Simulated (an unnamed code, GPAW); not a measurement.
## Energy-loss spectra of BiAs (model structure) at finite momentum

What would EELS show for BiAs (model structure) at finite q? The structure is a model built here, which may or may not match a known phase. It was built so: All Sb replaced by Bi in the R-3m structure of SbAs. The cell is first relaxed with the unnamed code.

Calculated with GPAW 26.7.0; DFT, revPBE, plane-wave PAW (GPAW data sets), scalar-relativistic, RPA, finite momentum transfer.

## Step 1: Starting point

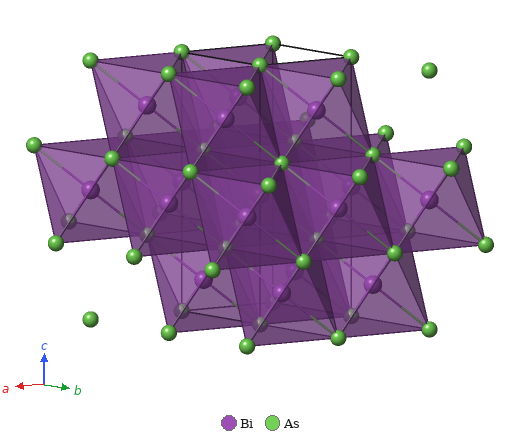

The cell as given, from a free direction (bismuth purple, arsenic green). 2×2×1 cells are drawn. This picture shows the conventional cell, with its axes. Bonds to atoms that aren't drawn are left out. Some periodic images of atoms are drawn too.

## Step 2: Relaxation

The structure was built or cut out here, so it is relaxed before any spectrum is computed.

This step: DFT, revPBE, plane-wave PAW, default files, scalar-relativistic, relaxation (unnamed code).

Input file input.yaml:

```yaml
crystal:
  lattice:
    - [2.07594099, 1.19854509, 3.7257438]
    - [-2.07594099, 1.19854509, 3.7257438]
    - [0.0, -2.39709018, 3.7257438]
  atoms:
    - { symbol: Bi, position: [0.5, 0.5, 0.5] }
    - { symbol: As, position: [0.0, 0.0, 0.0] }
kpoints:
  mp_grid: { grid: [7, 7, 7] }
scf:
  occupations: { method: fermi_dirac, width: 0.05 }
hamiltonian:
  xc: revpbe
output:
  forces: true
  stress: true
relax:
  f_tol: 0.02
  max_steps: 50
  cell: {}
```

Launch:

```console
$ dft run input.yaml --threads 1 --pin off --max-ram 4096MiB --backend cpu --events-out ev --progress --plain --runs-dir out
```

Numbers of over 12 decimals in the logs are rounded to 6 here.

The program printed:

```text
Engine: dft, aarch64-unknown-linux-gnu
Pseudopotentials: kind: paw
Pseudopotential: Bi, paw, valence charge 15, recommended cutoff 420 eV (normal), Bi.paw
Pseudopotential: As, paw, valence charge 15, recommended cutoff 420 eV (normal), As.paw
Functional definition: revPBE
  parameter kappa = 1.245
  parameter beta = 0.066725
  exchange = pbe_x(kappa = kappa, mu = beta*pi^2/3)
[...]
--- Relaxed structure (4 steps of the walk, 4 accepted, 1 SCFs on fresh bases) ---
  F+E_penalty+E_count = -17267.90995803 eV   max|allowed force component| = 3.287e-31 eV/Å   (the final SCF, on the basis selected at the relaxed cell)
  cell:  # Å, volume = 55.7920 Å³
    - [2.145051, 1.238446, 3.500308]
    - [-2.145051, 1.238446, 3.500308]
    - [0, -2.476892, 3.500308]
  atoms:
    - { symbol: Bi, position: [0.5, 0.5, 0.500000] }
    - { symbol: As, position: [0, 0, 0] }
[key lines of the parts left out:]
SCF converged after 6 iterations
Free energy (F): -17267.909958 eV
Fermi energy:    10.246595 eV
P = ⅓ Tr σ = -0.0037 GPa (-0.037 kbar)
```

The job ended after 9.6 s (1 thread of Arm Neoverse V2, shared host; peak memory 0.36 GiB).

Step by step:

```
step  energy less that of the first step (eV)  largest force component (eV/Å)  pressure (GPa)  volume (Å³)
   1                                   0.0000                          0.0000            0.01        55.62
   2                                  -0.0518                          0.0000           -0.06        55.84
   3                                  -0.0532                          0.0000            0.09        55.70
   4                                  -0.0539                          0.0000            0.00        55.79
  5*                                  -0.0540                          0.0000            0.00        55.79
```

Relaxation steps marked * repeat the geometry before them on a plane-wave basis chosen anew for their cell, so energy and pressure can jump there.

The run keeps the 12 symmetry operations that it works with, so distortions that break them were not tested.

```
     cell as run  before  after  change
           a (Å)   4.430  4.288  -3.2 %
           b (Å)   4.430  4.288  -3.2 %
           c (Å)   4.430  4.288  -3.2 %
           α (°)   55.88  60.03  +7.4 %
           β (°)   55.88  60.03  +7.4 %
           γ (°)   55.88  60.03  +7.4 %
volume (Å³/atom)   27.81  27.90  +0.3 %
```

Final coordinates:

```xyz
2
Lattice="2.1451 1.2384 3.5003 -2.1451 1.2384 3.5003 0.0000 -2.4769 3.5003" Properties=species:S:1:pos:R:3 pbc="T T T"
Bi    0.0000    0.0000    5.2505
As    0.0000    0.0000    0.0000
```

The relaxation ends with a pressure of 0.00 GPa.

## Step 3: Ground state

First the ground state: is it a metal or has it a gap?

This step: DFT, revPBE, plane-wave PAW (GPAW data sets), scalar-relativistic, ground state (GPAW 26.7.0).

Input file gs.py:

```python
from ase import Atoms
from ase.dft.bandgap import bandgap
from gpaw import GPAW, PW, FermiDirac

atoms = Atoms(['Bi', 'As'],
              cell=[[2.14505115, 1.23844586, 3.50030790],
                    [-2.14505115, 1.23844586, 3.50030790],
                    [0.00000000, -2.47689172, 3.50030790]],
              scaled_positions=[[0.50000000, 0.50000000, 0.50000000],
                                [1.00000000, 1.00000000, 1.00000000]],
              pbc=[True, True, True])
atoms.calc = GPAW(mode=PW(500), xc='revPBE', kpts={'size': (6, 6, 6), 'gamma': True},
                  occupations=FermiDirac(0.05), maxiter=150, txt='gs.txt')
print('energy (eV)', atoms.get_potential_energy())
print('Fermi level (eV)', atoms.calc.get_fermi_level())
print('valence electrons', atoms.calc.get_number_of_electrons())
print('gap (eV)', bandgap(atoms.calc, output=None)[0])
print('direct gap (eV)', bandgap(atoms.calc, direct=True, output=None)[0])
atoms.calc.write('gs.gpw')
```

Launch:

```console
$ OMP_NUM_THREADS=1 python gs.py
```

The program printed:

```text
__  _  _
 | _ |_)|_||  |
 |__||  | ||/\| - 26.7.0

Versions:
  Python: 3.12.14
  ASE:    3.29.0
  Numpy:  2.5.5
  Scipy:  1.18.1
  Libxc:  7.0.0

Input parameters:
  mode=PW(ecut=500.0),
  kpts=MonkhorstPack(size=(6, 6, 6), gamma=True),
  maxiter=150,
  occupations=Occupations(name='fermi-dirac', width=0.05, fixmagmom=False),
  xc=XC(name='revPBE')

Diagonalizing LCAO Hamiltonian
Converting LCAO to pw mode

       As

[...]
|         11 |        10.114 |     0.000 |
|         12 |        10.114 |     0.000 |

Gap: 0.095 eV
Transition (v -> c):
  (s=0, k=11, n=9, [0.17, 0.00, 0.17]) -> (s=0, k=67, n=10, [0.50, 0.50, 0.50])
Direct/indirect transitions are different
Direct gap: 0.161 eV
Transition at: (s=0, k=3, n=9, [0.00, 0.00, 0.50])

--- standard output ---
energy (eV) -8.643307
Fermi level (eV) 6.480703
valence electrons 20.0
gap (eV) 0.095114
direct gap (eV) 0.161175
[key lines of the parts left out:]
Converged in 9 steps
Free energy:      -8.646916
dipole moment: (-0.000000, -0.000000, -34.845897)  # |e|*Ang
```

This step gave:

- energy: -8.643 eV
- Fermi energy: 6.481 eV
- electrons: 20

The gap, 0.10 eV, is so small that the occupations stay smeared.

## Step 4: Bands for the response

The response needs many more empty bands than the density does.

This step: DFT, revPBE, plane-wave PAW (GPAW data sets), scalar-relativistic, bands at fixed density (GPAW 26.7.0).

Input file nscf.py:

```python
from ase.dft.bandgap import bandgap
from gpaw import GPAW, FermiDirac

calc = GPAW('gs.gpw').fixed_density(kpts={'size': (12, 12, 12), 'gamma': True}, nbands=44, convergence={'bands': 38},
                                    occupations=FermiDirac(0.05), txt='nscf.txt')
print('gap (eV)', bandgap(calc, output=None)[0])
print('direct gap (eV)', bandgap(calc, direct=True, output=None)[0])
print('top band over the Fermi level (eV)', min(calc.get_eigenvalues(kpt=k)[37] for k in range(len(calc.get_ibz_k_points()))) - calc.get_fermi_level())
calc.write('full.gpw', mode='all')
```

Launch:

```console
$ OMP_NUM_THREADS=1 python nscf.py
```

The program printed:

```text
Diagonalizing LCAO Hamiltonian
Converting LCAO to pw mode
convergence criteria:
- Maximum integral of absolute [eigenst]ate change: 4e-08 eV^2 / valence electron
maximum number of iterations: 150

SCF iterations
|iter     |      energy | eigst |  dens |
|iter:   1||             | +3.58 |       |
|iter:   2||             | +2.15 |       |
|iter:   3||             | +1.13 |       |
[...]
|iter:  13||             | -6.80 |       |
|iter:  14||             | -7.29 |       |
|iter:  15||             | -7.74c|       |
SCF steps: 15
  __  _  _
 | _ |_)|_||  |
 |__||  | ||/\| - 26.7.0

Versions:
  Python: 3.12.14
  ASE:    3.29.0
  Numpy:  2.5.5
  Scipy:  1.18.1
  Libxc:  7.0.0

Input parameters:
  mode=PW(ecut=500.0),
  convergence={'bands': 38},
  gpts=array([24, 24, 24]),
  kpts=MonkhorstPack(size=(12, 12, 12), gamma=True),
  maxiter=150,
  nbands=44,
  occupations=Occupations(name='fermi-dirac', width=0.05, fixmagmom=False),
  parallel={},
  xc=XC(name='revPBE')

--- standard output ---
gap (eV) 0.094343
direct gap (eV) 0.161175
top band over the Fermi level (eV) 28.386665
```

## Step 5: Loss at finite momentum

The inverse dielectric function at finite momentum is what electrons and inelastic X-rays measure.

This step: DFT, revPBE, plane-wave PAW (GPAW data sets), scalar-relativistic, RPA, finite momentum transfer (GPAW 26.7.0).

Input file eels.py:

```python
import numpy as np
from gpaw.response.df import DielectricFunction

df = DielectricFunction('full.gpw', frequencies={'type': 'nonlinear', 'domega0': 0.03, 'omega2': 8},
                        ecut=50,
                        eta=0.2,
                        nbands=38,
                        txt='df.txt')
for i, q_c in enumerate([[0.0833333333, 0.0000000000, 0.0000000000], [0.1666666667, 0.0000000000, 0.0000000000], [0.3333333333, 0.0000000000, 0.0000000000], [0.5000000000, 0.0000000000, 0.0000000000]]):
    df.get_eels_spectrum(xc='RPA', q_c=np.array(q_c), filename=f'eels_{i}.csv')
```

Launch:

```console
$ OMP_NUM_THREADS=1 python eels.py
```

The program printed:

```text
Using integrator: PointIntegrator
NonLinearFrequencyDescriptor(from 0.000 to 56.140 eV, 480 points)
Nonperiodic BCs:  [False False False]
Using integrator: PointIntegrator
NonLinearFrequencyDescriptor(from 0.000 to 56.140 eV, 480 points)
Nonperiodic BCs:  [False False False]
Using integrator: PointIntegrator

Calculating chi0 body with:
    Ground state adapter containing:
    Number of spins: 1
    Number of kpoints: 1728
    Number of irreducible kpoints: 476
    Number of completely occupied states: 7
    Number of partially occupied states: 13

    Linear response parametrization:
    q_c: [0.0833333333, 0.0, 0.0]
    Number of frequency points: 480
    Planewave cutoff: 50.0
    Number of bands: 38
    Number of planewaves: 55
    Broadening (eta): 0.2

Integrating chi0 body.

Symmetries of q_c:
    Direct symmetries (Uq -> q): 1
    Indirect symmetries (TUq -> q): 0
In total 1 allowed symmetries.

  ( 1  0  0)
  ( 0  1  0)
  ( 0  0  1)

1728 groups of equivalent kpoints. 0.0% reduction.

Integral kind: spectral function
```

Read-outs, printed or worked out from the files:

```
centre of weight of the strongest loss peak in the window : 16.09 eV
```

The loss function −Im 1/ε(q,E) has structure finer than the step of the table below, so its rows give means over 2.5 eV, whole bins alone (the curve runs from 0 to 28.4 eV). Peaks (eV: height): q = 0.15 Å⁻¹ 15.15: 2.88, 17.61: 2.42; q = 0.30 Å⁻¹ 15.54: 2.37, 17.94: 2.48; q = 0.60 Å⁻¹ 18.74: 2.16; q = 0.90 Å⁻¹ 19.69: 1.76.

The momentum lies along (0.82, 0.47, 0.33); shown as far as the bands summed reach, 28 eV; sum at mesh points, not converged in k. Loss function −Im 1/ε(q,E) against energy loss; means over each step:

```
energy loss (eV)  q = 0.15 Å⁻¹  q = 0.30 Å⁻¹  q = 0.60 Å⁻¹  q = 0.90 Å⁻¹
             2.5        0.0131        0.0161        0.0239        0.0229
             5.0         0.181         0.107        0.0613        0.0881
             7.5         0.266         0.353         0.339         0.214
            10.0         0.431         0.428         0.513         0.502
            12.5          1.10          1.01         0.715         0.530
            15.0          2.30          2.04          1.32         0.765
            17.5          1.98          2.06          1.91          1.20
            20.0         0.947          1.03          1.44          1.64
            22.5         0.348         0.404         0.658          1.11
            25.0         0.456         0.461         0.486         0.632
```

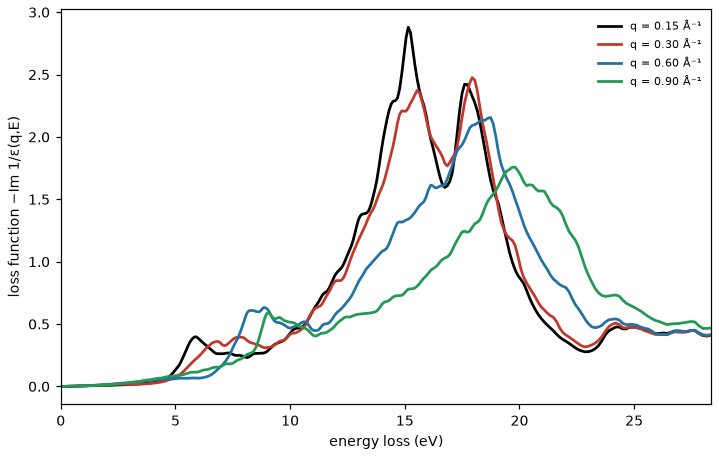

Loss function −Im 1/ε(q,E) against energy loss.

## Step 6: Outcome

```json
{"centre of weight of the strongest loss peak in the window (loss at finite momentum, q = 0.15 per Å)": "16.1 eV"}
```

In words: At q = 0.15 Å⁻¹ the loss function has distinct maxima near 5.9 eV, 15.2 eV and 17.7 eV. Heights and fine structure depend on the k-mesh and the broadening typed. Spin-orbit coupling is left out although heavy atoms are present. The window ends at 28 eV, and stronger loss can lie above it. 

[Machine, clock and banner lines and Python warnings are left out of the logs.]

[Logs are printed without paths, hosts, clocks, repeated set-up lines and the standing remarks that a program may print on its own settings, such as how far it seeks lower states.]

[Hosts, paths, dates, database ids (printed as entryN), source tags and the programs' standing remarks are cut or masked in the printed files.]
